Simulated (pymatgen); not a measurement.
# What a change of the lattice constants does to the lines of VF₄

VF₄ (space group Pbam, No. 55), with a = 4.566 Å, b = 9.098 Å and c = 3.035 Å (computed by DFT). Kinematic patterns for Cu Kα radiation (1.5418 Å), computed for this cell and for copies with all axes scaled by −2.0 % and +1.0 %.

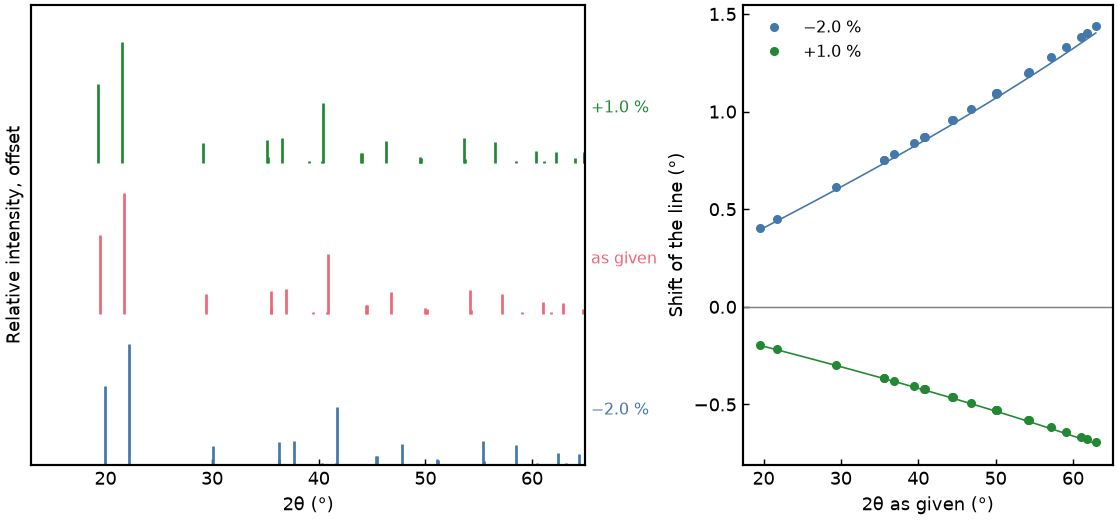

When every axis shrinks by 2.0 %, (020) at 19.52° moves by 0.40° and (151) at 62.94° by 1.44°. Differentiating Bragg's law gives Δ(2θ) = −2 tan θ · Δd/d (the curves on the right), so the same strain shifts lines at high angles most. That's why lattice constants are best taken from them. Whether VF₄ takes this structure at room conditions isn't tested here.

Wall times of the underlying runs (pymatgen, X-ray powder pattern, VF4): 2 runs, 1.3 s each, on 1 thread of Arm Neoverse V2, shared host.
